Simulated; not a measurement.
**Single-point calculation of Cu**

System: Cu (5 atoms in the cell).
Method: DFT PBE, scalar-relativistic, plane waves, PAW, no spin polarisation.

The structure derives from an entry of the Crystallography Open Database. It belongs to a series of runs on one base structure; here: band edges of the strained film's bulk.

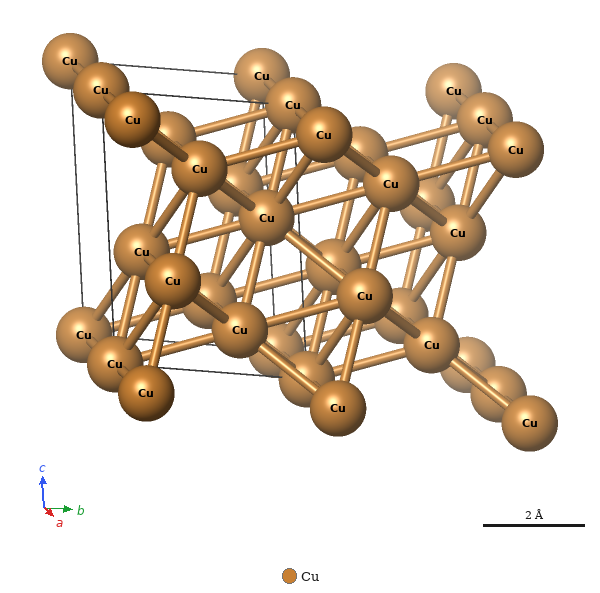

**Figure 1.** The input geometry (ball-and-stick view of the reduced cell, repeated 2 × 2 × 1, seen slightly off an axis). Near neighbours in the crystal (not all of them lie inside the picture): Cu has 12 Cu at 2.45 to 2.59 Å.

**The input**
```yaml
crystal:
  lattice:
    - [5.4697585002, -7.63e-08, -0.0065598869]
    - [-7.63e-08, 5.4697624323, -0.0001272816]
    - [-1.6432333765, -0.5470209605, 1.9258165588]
  atoms:
    - { symbol: Cu, position: [0.0, 0.0, 0.0] }
    - { symbol: Cu, position: [0.2, 0.4, 0.0] }
    - { symbol: Cu, position: [0.4, 0.8, 0.0] }
    - { symbol: Cu, position: [0.6, 0.2, 0.0] }
    - { symbol: Cu, position: [0.8, 0.6, 0.0] }
basis:
  ecutwfc: 420
kpoints:
  mp_grid: { grid: [7, 7, 18] }
hamiltonian:
  xc: pbe
scf:
  occupations: { method: gaussian, width: 0.1 }
output:
  forces: true
  stress: true
  eigenvalues: true
```

Machine: 4 threads of AMD EPYC (Zen 3), 192 GiB of memory available, shared host.

Run as:
```bash
dft run input.yaml --threads 4 --pin off --max-ram 10240MiB --backend cpu --events-out ev --progress --plain --runs-dir out
```

**The program's output**
```
Engine: dft, x86_64-unknown-linux-gnu
Pseudopotentials: kind: paw
Pseudopotential: Cu, paw, valence charge 19, recommended cutoff 420 eV (normal), Cu.paw
Functional definition: PBE
  parameter kappa = 0.804
  parameter beta = 0.06672455060314922
  exchange = pbe_x(kappa = kappa, mu = beta*pi^2/3)
  correlation = pbe_c(beta = beta)
Crystal: 5 atoms, lattice volume = 57.558 Å³
Basis set: ecut = 420 eV, 1137 PW (Γ), exchange–correlation on 80×80×36 points (8 copies of the dense FFT grid, shifted against one another)
Bands: 57, of which v1, the nominal top of the filled ones, is band 48 counted from 1 (47 counted from 0)
Symmetry: 10 space group operations
Space group: P-1 (ITA 2), of the structure as read, at distance tolerance 3.9e-5 Å
k-points: 442 of 882
Non-local potential: Cu, projectors of the file, l = 0: 3, l = 1: 2, l = 2: 3, l = 3: 1
PAW form: soft (Blöchl's): semilocal exchange-correlation on the pseudo side does not see the compensation charge
PAW one-centre angular grid: Cu, 590 points (default); XC on 64 Gauss nodes
Initial density: superposition of atomic densities (neutral atoms: chi_scale 0, normalization atom), corrected by the library's trained network
Initial wavefunctions: pseudopotential atomic-orbital guess
Functional: x = pbe(κ = 0.804, μ = 0.2195149727645171), c = pbe(β = 0.06672455060314922)
SCF iter   1: F=—  HF=-33125.732523 eV  |F-HF|=—  |Δ(HF+E_count)|=         —  Δρ=1.16e-3  dr2=3.51e-4  ethr=1.77e-3  ⟨swp⟩=5.1  Hψ=80301  notcnv=0  defer=525
preconditioner: auto → Kerker (q_TF=auto, 2.966 Å⁻¹)  [metal: Δε(μ)=0.007 eV  Ē_g=10.422 eV  σ=0.100 eV  W_gap=0.04  n_scr=20 (ndim 8)  ℏωp=36.3 eV  f_vac=0.000  D(μ)=1.39/eV (n_scr^D=8)]
SCF iter   2: F=—  HF=-33125.732985 eV  |F-HF|=—  |Δ(HF+E_count)|=   4.61e-4  Δρ=5.89e-4  dr2=9.15e-5  ethr=3.69e-7  ⟨swp⟩=2.8  Hψ=56598  notcnv=0  defer=556
SCF iter   3: F=—  HF=-33125.733053 eV  |F-HF|=—  |Δ(HF+E_count)|=   6.81e-5  Δρ=1.38e-4  dr2=7.61e-6  ethr=9.63e-8  ⟨swp⟩=2.1  Hψ=31323  notcnv=0  defer=556
SCF iter   4: F=—  HF=-33125.733055 eV  |F-HF|=—  |Δ(HF+E_count)|=   1.91e-6  Δρ=4.48e-5  dr2=5.83e-7  ethr=8.01e-9  ⟨swp⟩=2.0  Hψ=32196  notcnv=0  defer=556
iter 5 did not close the SCF: its close was put off for the readings that it lacked (scf_convergence_deferred on its scf_iter line)
SCF iter   5: F=-33125.733055 eV  HF=-33125.733055 eV  |F-HF|=6.29e-9  |Δ(HF+E_count)|=   9.41e-8  Δρ=1.13e-5  dr2=4.70e-8  ethr=6.13e-10  ⟨swp⟩=2.5  Hψ=38805  notcnv=0  defer=556
SCF iter   6: F=-33125.733055 eV  HF=-33125.733055 eV  |F-HF|=1.27e-8  |Δ(HF+E_count)|=  6.33e-10  Δρ=2.55e-6  dr2=2.26e-9  ethr=4.95e-11  ⟨swp⟩=6.4  Hψ=106077  notcnv=0
SCF 1 converged in 6 iterations: F = -33125.733055 eV  dr2 = 2.26e-9
  greatest PAW one-centre occupation: 1.000 electrons in one spin orbital (limit 2), on the Cu atom at site 4 (counted from 0), in its partial waves of l = 0
SCF converged after 6 iterations
Free energy (F): -33125.733055 eV
Harris-Foulkes:  -33125.733055 eV  (|F-HF|=1.27e-8)
Internal energy: -33125.726073 eV  (E = F + TS)
E sigma→0 (E₀):  -33125.729564 eV
Entropy (-TS):   -0.006982 eV (-1.396 meV/atom)
Fermi energy:    17.335988 eV
--- Per-component energies (eV) ---
  E_band       = -1750.517868
  E_kinetic    = 1501.660723
  E_local      = -20024.894798  (includes V_loc(G=0)·N_el)
  E_nonlocal   = 1947.618457
  E_hartree    = 8830.257454
  E_xc         = -449.156520
  E_vxc        = -579.733443  (∫ρ·V_xc dr)
  E_paw        = -8312.557437  (= ΣΔE_a)
  E_vpaw       = -2255.692669  (= ΣTr[D̂ρ^β])
  E_aug_tail   = 0.001091  (compensation charges beyond the density's cutoff)
  E_ewald      = -16618.655043
  E_smearing   = -0.006982  (= −TS)
  E_closure    = 0.000000  (closes the sum)
  Σ components = -33125.733055   (vs F -33125.733055, Δ=0.00e0)
--- Forces (eV/Å), atoms counted from 1 ---
  atom   1  Cu     0.00000000     0.00000000    -0.00000000
  atom   2  Cu     0.00000000    -0.00000000     0.00000000
  atom   3  Cu     0.00000000     0.00000000    -0.00000000
  atom   4  Cu     0.00000000     0.00000000     0.00000000
  atom   5  Cu     0.00000000     0.00000000     0.00000000
  max |Σ_I F_I| component: 3.04e-26 eV/Å
--- Stress (GPa, compression-positive) ---
        9.815921       0.041619      -0.010063
        0.041619       9.568428       0.002271
       -0.010063       0.002271       0.001201
  P = ⅓ Tr σ = 6.4619 GPa (64.619 kbar)
--- Band table (eV; the first three rows and the last of 442) ---
  k-point 0: bands = ["-95.3145", "-95.2977", "-95.2977", "-95.2954", "-95.2954", "-52.7277", "-52.7277", "-52.7177", "-52.7177", "-52.6643", "-52.6643", "-52.6519", "-52.6519", "-52.6462", "-52.6462", "-52.6456", "-52.6456", "-52.6212", "-52.6177", "-52.6160", "7.7213", "12.1392", "12.1392", "12.7740", "12.7740", "13.5093", "13.5093", "13.7207", "13.7207", "13.8748", "14.2605", "14.2605", "14.3070", "14.3070", "14.4575", "14.4584", "14.6250", "14.6250", "14.6931", "14.6931", "14.7906", "15.3688", "15.5757", "15.5757", "15.6498", "15.6498", "16.3032", "16.3032", "18.6709", "18.6709", "22.4156", "22.4156", "26.7817", "26.7817", "31.8149", "31.8150", "33.5521"]
  k-point 1: bands = ["-95.3139", "-95.2980", "-95.2972", "-95.2961", "-95.2949", "-52.7271", "-52.7263", "-52.7219", "-52.7144", "-52.6678", "-52.6607", "-52.6540", "-52.6509", "-52.6501", "-52.6468", "-52.6445", "-52.6435", "-52.6241", "-52.6185", "-52.6170", "7.8538", "12.0122", "12.3171", "12.6095", "12.9296", "13.3971", "13.5429", "13.6883", "13.8403", "13.8465", "14.1838", "14.2607", "14.3016", "14.3091", "14.4921", "14.4929", "14.5078", "14.5167", "14.7508", "14.7885", "14.9534", "15.3794", "15.4403", "15.5619", "15.6173", "15.6600", "16.1844", "16.6663", "17.7174", "19.7472", "21.9268", "23.3012", "25.2538", "28.5263", "31.1149", "31.5992", "31.6384"]
  k-point 2: bands = ["-95.3126", "-95.2980", "-95.2968", "-95.2966", "-95.2945", "-52.7254", "-52.7245", "-52.7236", "-52.7135", "-52.6708", "-52.6572", "-52.6568", "-52.6543", "-52.6506", "-52.6472", "-52.6445", "-52.6428", "-52.6328", "-52.6212", "-52.6198", "8.2464", "11.9789", "12.4316", "12.5012", "13.0702", "13.3712", "13.3884", "13.7415", "13.7944", "13.8386", "14.0604", "14.2669", "14.2908", "14.2996", "14.4667", "14.4804", "14.5933", "14.5939", "14.6406", "14.9827", "15.1321", "15.2619", "15.4101", "15.5895", "15.6178", "15.6230", "16.1725", "16.9993", "17.2476", "20.3124", "22.4560", "23.9605", "24.4489", "28.9850", "29.5714", "30.5247", "30.7333"]
  k-point 441: bands = ["-95.3095", "-95.3018", "-95.2995", "-95.2965", "-95.2928", "-52.7324", "-52.7257", "-52.7202", "-52.6880", "-52.6833", "-52.6612", "-52.6568", "-52.6563", "-52.6500", "-52.6450", "-52.6442", "-52.6352", "-52.6274", "-52.6232", "-52.6189", "8.9226", "11.4815", "11.8927", "12.3411", "12.3997", "13.0254", "13.5436", "13.6789", "13.9820", "14.0251", "14.0410", "14.2143", "14.2984", "14.5443", "14.6285", "14.6608", "14.6813", "14.8500", "14.9480", "14.9731", "15.1945", "15.2420", "15.4657", "15.5536", "15.6649", "15.6993", "16.0101", "16.1547", "16.7735", "17.0508", "23.6690", "25.8691", "29.5535", "29.6652", "30.0124", "30.8890", "31.2039"]
```

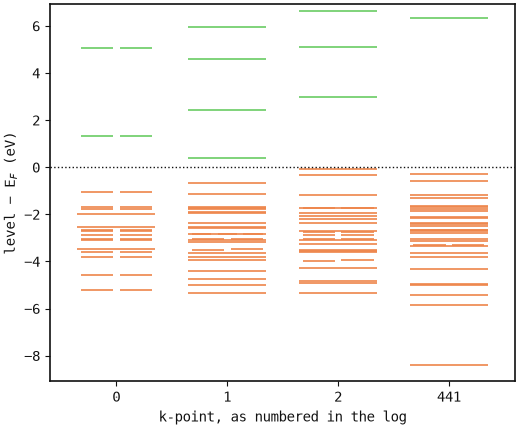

**Figure 2.** Kohn–Sham levels near the Fermi level (dotted) at the few k-points that the log prints; levels within 0.02 eV of each other stand side by side. The system is metallic on the full mesh.

**Results in brief**

```tsv
quantity	value
outcome	converged
space group (tolerance 0.01 Å)	I4/mmm (139)
electrons treated	95
free energy	−33125.7331 eV
Fermi energy	17.336 eV
gap on the k-point mesh	none (metallic)
pressure	6.46 GPa
largest force (length of the vector)	under 0.001 eV/Å
wall time	34 s (CPU time 2.2 min)
peak memory	1.2 GiB
```
